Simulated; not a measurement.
# Cs2CdCl4: what the settings do to the optical spectrum, part 2 of 2

How far do the settings move the optical read-outs of Cs2CdCl4?

DFT, PBE, plane-wave PAW, default files, scalar-relativistic, independent-particle optical response without local fields.

So far. Step 4 (Sum at the mesh points, 7×7×7): ε∞ stays at 3.20 and the least direct gap stays at 3.97 eV, in 24 % of the base run's time. Step 6 (Cutoff, 600 eV): ε∞ stays at 3.20, the least direct gap stays at 3.97 eV, the onset stays at 3.97 eV and the main peak stays at 8.35 eV, at 1.6 times the base run's time.

**7. Functional revpbe**

The geometry of step 2 again, with the functional changed.

This step: DFT, revPBE, plane-wave PAW, default files, scalar-relativistic, independent-particle optical response without local fields.

Input file input.yaml:

```yaml
crystal:
  lattice:
    - [-2.63, 2.63, 8.44]
    - [2.63, -2.63, 8.44]
    - [2.63, 2.63, -8.44]
  atoms:
    - { symbol: Cs, position: [0.643, 0.643, 0.0] }
    - { symbol: Cs, position: [0.357, 0.357, 0.0] }
    - { symbol: Cd, position: [0.0, 0.0, 0.0] }
    - { symbol: Cl, position: [0.0, 0.5, 0.5] }
    - { symbol: Cl, position: [0.5, 0.0, 0.5] }
    - { symbol: Cl, position: [0.851, 0.851, 0.0] }
    - { symbol: Cl, position: [0.149, 0.149, 0.0] }
kpoints:
  mp_grid: { grid: [6, 6, 6] }
scf:
  occupations: { method: fixed }
hamiltonian:
  xc: revpbe
  pseudopotentials: { kind: paw }
output:
  optics:
    e_range: [0, 25]
    de: 0.05
    sigma: 0.15
    nscf_kmesh: { grid: [8, 8, 8] }
    bands: { spectra_wanted_up_to: 22 }
```

Total energies of two functionals don't compare.

The run is started by

```bash
> dft run input.yaml --threads 4 --pin off --max-ram 8192MiB --backend cpu --events-out ev --progress --plain --runs-dir out
```

Numbers of over 12 decimals in the logs are rounded to 6 here.

The log of the run:

```text
[...]
Crystal: 7 atoms, lattice volume = 233.515 Å³
Basis set: ecut = 420 eV, 4589 PW (Γ), FFT grids on a1+a3, a2+a3, a3
Bands: 40, of which v1, the nominal top of the filled ones, is band 33 counted from 1 (32 counted from 0)
[...]
k-points: 30 of 216
[...]
SCF 1 converged in 10 iterations: F = -23955.680485 eV  dr2 = 3.66e-12
[...]
SCF converged after 10 iterations
Free energy (F): -23955.680485 eV
[...]
Fermi energy:    2.962179 eV
[...]
(head of the table of spectra)
# eps_inf(xx yy zz) = 3.121334 3.121334 3.142776
# eps_inf_bands = all
# eps_inf_summed_bands(xx yy zz) = 3.090650 3.090650 3.111929
# eps_inf_completed(xx yy zz) = 3.121334 3.121334 3.142776
# k_sum = mesh_cells
# eps2_relative_error = 0.0018
# eps_inf_relative_error = 0.0037
# f_sum_n_eff(xx yy zz) = 47.671311 47.671311 47.637710 of n_electrons = 66.000000
# f_sum_n_eff_momentum_only(xx yy zz) = 52.444013 52.444013 52.566375
# n_bands = 141
# n_bands_set_by = photon_energy
# valid_up_to_ev = 29.621028
# evaluated_top_ev = 132.050000
# all_electron_strengths = true
# band_completion = completed
# lanczos_steps = 8
# wanted_up_to_ev = 22.000000
# change_inside_cells = 0.0003 (estimated)
```

The job ended after 4 min (4 threads of Arm Neoverse V1, shared host; peak memory 4.6 GiB).

Numbers from this step:

- electronic dielectric constant ε∞, mean over x, y and z (by symmetry where fewer were run): 3.128
- absorption onset, first axis (α over 10⁴ cm⁻¹, or the direct gap if that lies higher): 4.094 eV
- main peak of Im epsilon, first axis: 8.485 eV
- centre of weight of the strongest loss peak in the window: 20.56 eV
- least direct gap on the mesh: 4.094 eV
- spectra valid up to: 29.62 eV
- program's estimate of the k-sum error in Im epsilon: 0.18 %
- electrons in the f-sum: 47.67

The Im ε, E ∥ x or y has structure finer than the step of the table below, so its rows give means over 1 eV, whole bins alone (the curve runs from 0 to 25 eV). Peaks (eV: height): base run 6.3: 2.98, 8.3: 4.40, 12.2: 3.68, 13.8: 3.94; functional revpbe 6.3: 2.58, 8.5: 4.34, 12.6: 3.45, 13.8: 4.09.

The runs together, line E ∥ x or y. Im ε, E ∥ x or y against photon energy; means over each step:

```
photon energy (eV)  base run  functional revpbe
                 3         0                  0
                 4     0.396              0.263
                 5      1.20               1.17
                 6      1.98               1.61
                 7      2.24               2.18
                 8      3.55               3.27
                 9      3.08               3.19
                10      2.03               2.14
                11      2.10               1.99
                12      3.15               2.81
                13      2.60               2.71
                14      3.74               3.84
                15      2.50               2.80
                16      1.19               1.26
                17      1.16               1.18
                18     0.911              0.937
                19     0.509              0.515
                20     0.444              0.440
                21     0.319              0.320
                22     0.286              0.284
                23     0.291              0.282
                24     0.222              0.224
```

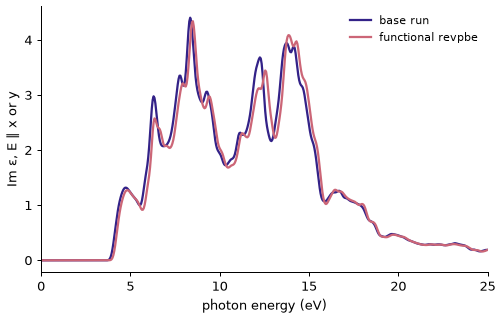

Im ε, E ∥ x or y against photon energy.

ε∞ goes from 3.20 to 3.13, the least direct gap goes from 3.97 to 4.09 eV, the onset goes from 3.97 to 4.09 eV and the main peak goes from 8.35 to 8.48 eV, at about the same cost.

**8. Runs side by side**

Missteps, static runs and runs along another axis are left out of this table.

Times are for 4 threads of Arm Neoverse V1, shared host. The series side by side:

| no. | run | electronic dielectric constant ε∞, mean over x, y and z (by symmetry where fewer were run) | least direct gap on the mesh (eV) | time | memory (GiB) |
| --- | --- | --- | --- | --- | --- |
| 1 | spectrum | 3.201 | 3.973 | 4.2 min | 4.6 |
| 2 | line shape, Methfessel-Paxton | 3.200 | 3.973 | 4.2 min | 4.6 |
| 3 | sum at the mesh points, 7×7×7 (k not converged) | 3.201 | 3.973 | 59 s | 1.5 |
| 4 | cutoff, 600 eV | 3.201 | 3.973 | 6.7 min | 4.9 |
| 5 | functional revpbe | 3.128 | 4.094 | 4 min | 4.6 |

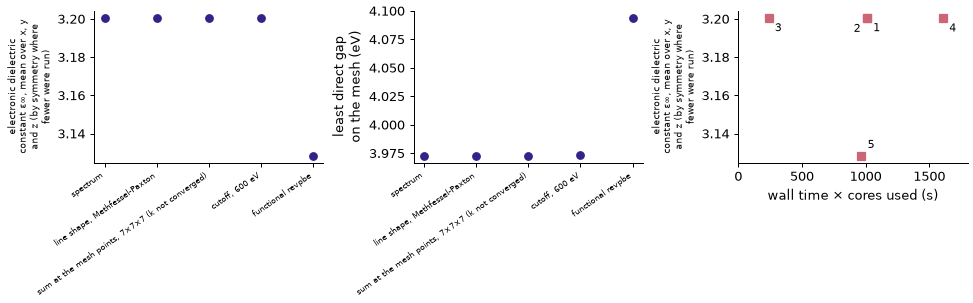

The series as plots; the last panel sets the first result against cost, with the runs numbered as in the table.

**9. Summary of results**

```
electronic dielectric constant ε∞, mean over x, y and z (by symmetry where fewer were run) (independent particles) : 3.20
absorption onset, first axis (α over 10⁴ cm⁻¹, or the direct gap if that lies higher)                              : 3.97 eV
main peak of Im epsilon, first axis                                                                                : 8.35 eV
centre of weight of the strongest loss peak in the window, first axis                                              : 20.5 eV
```

ε∞ moves most in “functional revpbe” (-2 %). It changes by under 1 % in “line shape, Methfessel-Paxton”, “cutoff, 600 eV” and “sum at the mesh points, 7×7×7”. Absorption passes 10⁴ cm⁻¹ from the direct gap on, 3.97 eV, in the ultraviolet, so the visible is passed. Across the runs of step 8 the electronic dielectric constant ε∞, mean over x, y and z (by symmetry where fewer were run) runs from 3.13 (functional revpbe) to 3.20 (spectrum), while the wall time spans a factor of 6.8. Excitons and phonon-assisted transitions are missing, and so are local fields; PBE gaps are as a rule too small, which pulls the onset down and ε∞ up. In the base run ε includes the program's bounded estimate of what the bands above those summed add. Spin-orbit coupling is left out of the base run although heavy atoms are present. Besides steps told in other documents, this task had 1 step that the program refused or didn't finish and 1 step that ran out of time; those not told in a step above aren't shown.

[Logs are printed without paths, hosts, clocks, repeated set-up lines and the standing remarks that a program may print on its own settings, such as how far it seeks lower states.]

[Hosts, paths, dates, database ids (printed as entryN), source tags and the programs' standing remarks are cut or masked in the printed files.]
